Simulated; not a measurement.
# Ti: normal modes and further scans, part 2 of 2

The task, for Ti: compute the harmonic modes and trace the energy along mode 4.

DFT r2SCAN, scalar-relativistic, plane waves, PAW. Earlier steps stand in the parts before.

### Step 10. x = 0.075 Å

Input file input.yaml:

```yaml
crystal:
  lattice:
    - [0.0, -2.0551516167, -2.0551516167]
    - [-2.0551516167, 0.0, -2.0551516167]
    - [2.0551516167, 2.0551516167, -4.1103032334]
  atoms:
    - { symbol: Ti, position: [0.5148984734, 0.4702030531, 0.5] }
    - { symbol: Ti, position: [-0.0148984734, 0.0297969469, 0.0] }
basis:
  ecutwfc: 500
kpoints:
  mp_grid: { grid: [24, 24, 24] }
hamiltonian:
  xc: r2scan
scf:
  occupations: { method: gaussian, width: 0.15 }
output:
  forces: true
  stress: true
  eigenvalues: true
  write_density: true
  write_potential: true
  elf: true
  volumetric_format: npy
```

Command:

```
> dft run input.yaml --threads 2 --pin off --max-ram 5120MiB --backend cpu --events-out ev --progress --plain --runs-dir out
```

Log (excerpt; [...] marks lines left out):

```text
[...]
SCF converged after 7 iterations
Free energy (F): -5008.604393 eV
[...]
E sigma→0 (E₀):  -5008.586665 eV
Entropy (-TS):   -0.035457 eV (-17.728 meV/atom)
Fermi energy:    13.247356 eV
[...]
--- Forces (eV/Å), atoms counted from 1 ---
  atom   1  Ti    -0.11059838     0.05910234    -0.05910234
  atom   2  Ti     0.11059838    -0.05910234     0.05910234
[...]
--- Stress (GPa, compression-positive) ---
       -0.156448      -0.155829       0.155829
       -0.155829      -0.017927      -0.027415
        0.155829      -0.027415      -0.017927
  P = ⅓ Tr σ = -0.0641 GPa (-0.641 kbar)
--- Band table (eV; the first three rows and the last of 3614) ---
  k-point 0: bands = ["-45.8125", "-45.6821", "-21.3061", "-20.6931", "-20.6905", "-20.6062", "-20.6062", "-20.5976", "6.7582", "10.5558", "13.7147", "14.1843", "14.2022", "14.2168", "14.2700", "14.2852"]
[...]
```

Run time: 68 s. Hardware: 2 threads of Intel Xeon 6975P-C (Granite Rapids), shared host; peak memory 2.3 GiB.

Axes a, b and c in the maps are those of this run's conventional cell (a, b, c = 5.034, 2.906, 5.034 Å).

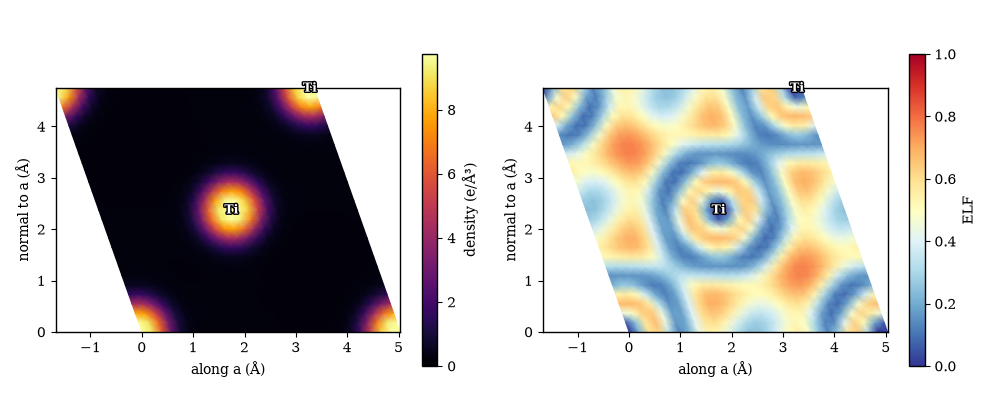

Density (left) and ELF (right) in a lattice plane of the grid's cell (edges 5.03 and 5.03 Å, at 0.000 of the third edge), which holds Ti. Only atoms in the plane are labelled. Both are smooth fields of the valence electrons: close to the nuclei they are not physical.

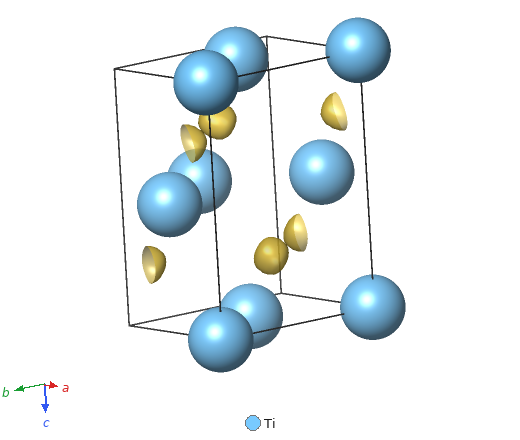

Surface of ELF = 0.71, drawn in one cell.

The highest ELF values outside the cores: 0.77 between the atoms, 2.0 Å from Ti.

### Step 11. x = 0.045 Å

Input file input.yaml:

```yaml
crystal:
  lattice:
    - [0.0, -2.0551516167, -2.0551516167]
    - [-2.0551516167, 0.0, -2.0551516167]
    - [2.0551516167, 2.0551516167, -4.1103032334]
  atoms:
    - { symbol: Ti, position: [0.5089390841, 0.4821218319, 0.5] }
    - { symbol: Ti, position: [-0.0089390841, 0.0178781681, 0.0] }
basis:
  ecutwfc: 500
kpoints:
  mp_grid: { grid: [24, 24, 24] }
hamiltonian:
  xc: r2scan
scf:
  occupations: { method: gaussian, width: 0.15 }
output:
  forces: true
  stress: true
  eigenvalues: true
```

Command:

```
> dft run input.yaml --threads 2 --pin off --max-ram 5120MiB --backend cpu --events-out ev --progress --plain --runs-dir out
```

Log (excerpt; [...] marks lines left out):

```text
[...]
SCF converged after 7 iterations
Free energy (F): -5008.611102 eV
[...]
E sigma→0 (E₀):  -5008.593489 eV
Entropy (-TS):   -0.035225 eV (-17.612 meV/atom)
Fermi energy:    13.250984 eV
[...]
--- Forces (eV/Å), atoms counted from 1 ---
  atom   1  Ti    -0.06850894     0.03507159    -0.03507159
  atom   2  Ti     0.06850894    -0.03507159     0.03507159
[...]
--- Stress (GPa, compression-positive) ---
       -0.033891      -0.054206       0.054206
       -0.054206       0.016940      -0.012074
        0.054206      -0.012074       0.016940
  P = ⅓ Tr σ = -0.0000 GPa (-0.000 kbar)
--- Band table (eV; the first three rows and the last of 3614) ---
  k-point 0: bands = ["-45.8135", "-45.6844", "-21.3041", "-20.6939", "-20.6929", "-20.6062", "-20.6062", "-20.6031", "6.7562", "10.5488", "13.7115", "14.1811", "14.1876", "14.2379", "14.2572", "14.2629"]
[...]
```

Wall time 58 s (2 threads of Intel Xeon 6975P-C (Granite Rapids), shared host); peak memory 2.2 GiB.

### Step 12. x = 0.015 Å

input.yaml, as its differences from that of step 11:

```diff
@@ -6,4 +6,4 @@
   atoms:
-    - { symbol: Ti, position: [0.5089390841, 0.4821218319, 0.5] }
-    - { symbol: Ti, position: [-0.0089390841, 0.0178781681, 0.0] }
+    - { symbol: Ti, position: [0.5029796947, 0.4940406106, 0.5] }
+    - { symbol: Ti, position: [-0.0029796947, 0.0059593894, 0.0] }
 basis:
```

Command:

```
> dft run input.yaml --threads 2 --pin off --max-ram 5120MiB --backend cpu --events-out ev --progress --plain --runs-dir out
```

Log (excerpt; [...] marks lines left out):

```text
Warning: RAYON_NUM_THREADS=2 ignored (pool sized by the plan → 2); use --threads N
[...]
[... 3 set-up lines as earlier in the session ...]
[...]
Crystal: 2 atoms, lattice volume = 34.721 Å³
Basis set: ecut = 500 eV, 893 PW (Γ), exchange–correlation on 96×96×160 points (64 copies of the dense FFT grid, shifted against one another)
Bands: 16, of which v1, the nominal top of the filled ones, is band 12 counted from 1 (11 counted from 0)
[... 2 set-up lines as earlier in the session ...]
k-points: 3614 of 13824
[...]
SCF iter   1: F=—  HF=-5008.578936 eV  |F-HF|=—  |Δ(HF+E_count)|=         —  Δρ=1.57e-2  dr2=7.96e-2  dr2_τ=1.61e-2  ethr=1.77e-3  ⟨swp⟩=3.3  Hψ=242975  notcnv=0
[...]
SCF iter   6: F=-5008.614501 eV  HF=-5008.614501 eV  |F-HF|=3.21e-9  |Δ(HF+E_count)|=   1.18e-8  Δρ=3.43e-6  dr2=4.82e-9  dr2_τ=1.45e-10  ethr=9.59e-11  ⟨swp⟩=1.9  Hψ=186036  notcnv=0
[...]
SCF converged after 6 iterations
Free energy (F): -5008.614501 eV
[...]
E sigma→0 (E₀):  -5008.596942 eV
Entropy (-TS):   -0.035117 eV (-17.558 meV/atom)
Fermi energy:    13.252883 eV
[...]
--- Forces (eV/Å), atoms counted from 1 ---
  atom   1  Ti    -0.02316999     0.01164861    -0.01164861
  atom   2  Ti     0.02316999    -0.01164861     0.01164861
[...]
--- Stress (GPa, compression-positive) ---
        0.029796      -0.004560       0.004560
       -0.004560       0.035494      -0.002822
        0.004560      -0.002822       0.035494
  P = ⅓ Tr σ = 0.0336 GPa (0.336 kbar)
--- Band table (eV; the first three rows and the last of 3614) ---
  k-point 0: bands = ["-45.8140", "-45.6855", "-21.3031", "-20.6943", "-20.6941", "-20.6061", "-20.6061", "-20.6058", "6.7552", "10.5453", "13.7098", "14.1796", "14.1803", "14.2485", "14.2507", "14.2513"]
[...]
```

It took 49 s on 2 threads of Intel Xeon 6975P-C (Granite Rapids), shared host; peak memory 2.3 GiB.

### Step 13. All points together

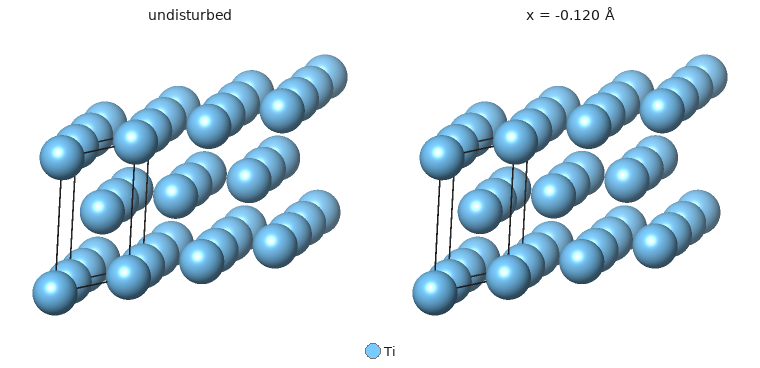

The undisturbed cell and the costliest point of the scan, at one scale, with neighbouring cells.

All points in order; energies are free energies above the reference cell:

| x (Å) | ΔE (meV/cell) | force along the mode (eV/Å) | pressure (GPa) |
| --- | --- | --- | --- |
| -0.120 | 26.4 | 0.428 | -0.2 |
| -0.060 | 6.8 | 0.224 | 0.0 |
| 0.000 | 0.0 | 0.000 | 0.0 |
| 0.015 | 0.4 | -0.057 | 0.0 |
| 0.030 | 1.7 | -0.113 | 0.0 |
| 0.045 | 3.8 | -0.169 | 0.0 |
| 0.075 | 10.5 | -0.277 | -0.1 |
| 0.090 | 15.1 | -0.329 | -0.1 |
| 0.105 | 20.4 | -0.379 | -0.2 |

Not run, since symmetry makes them alike: 0.120 repeats -0.120, -0.090 repeats 0.090, 0.060 repeats -0.060, -0.030 repeats 0.030. Energy, pressure and gap are the same there.

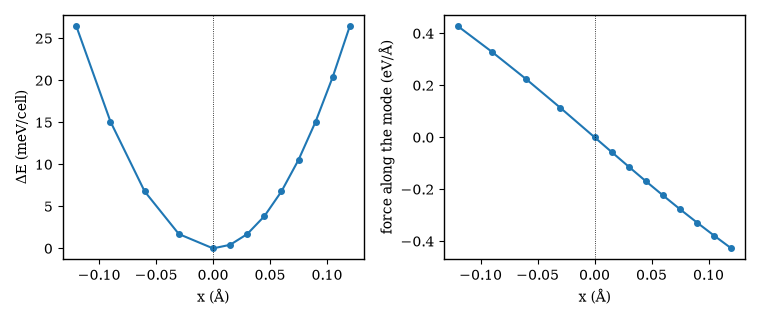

ΔE and force along the mode along the scan; points alike by symmetry are filled in.

### Step 14. Outcome

The summary covers parts 1 to 2.

| quantity | value |
| --- | --- |
| modes | 6 from 0 to 151 cm⁻¹ |
| harmonic wavenumber of the mode (frozen normal mode) | 104 cm⁻¹ |
| the same from the force at an amplitude of 0.015 Å (frozen normal mode) | 104 cm⁻¹ |

In words: Normal modes: no mode of this cell is imaginary beyond 10 cm⁻¹; other wave vectors were not probed. Frozen normal mode: the force at the smallest amplitude gives 104 cm⁻¹ against 104 cm⁻¹ from the phonon run, so the curve is close to a parabola there. The undisturbed cell stays the lowest of the sampled points.
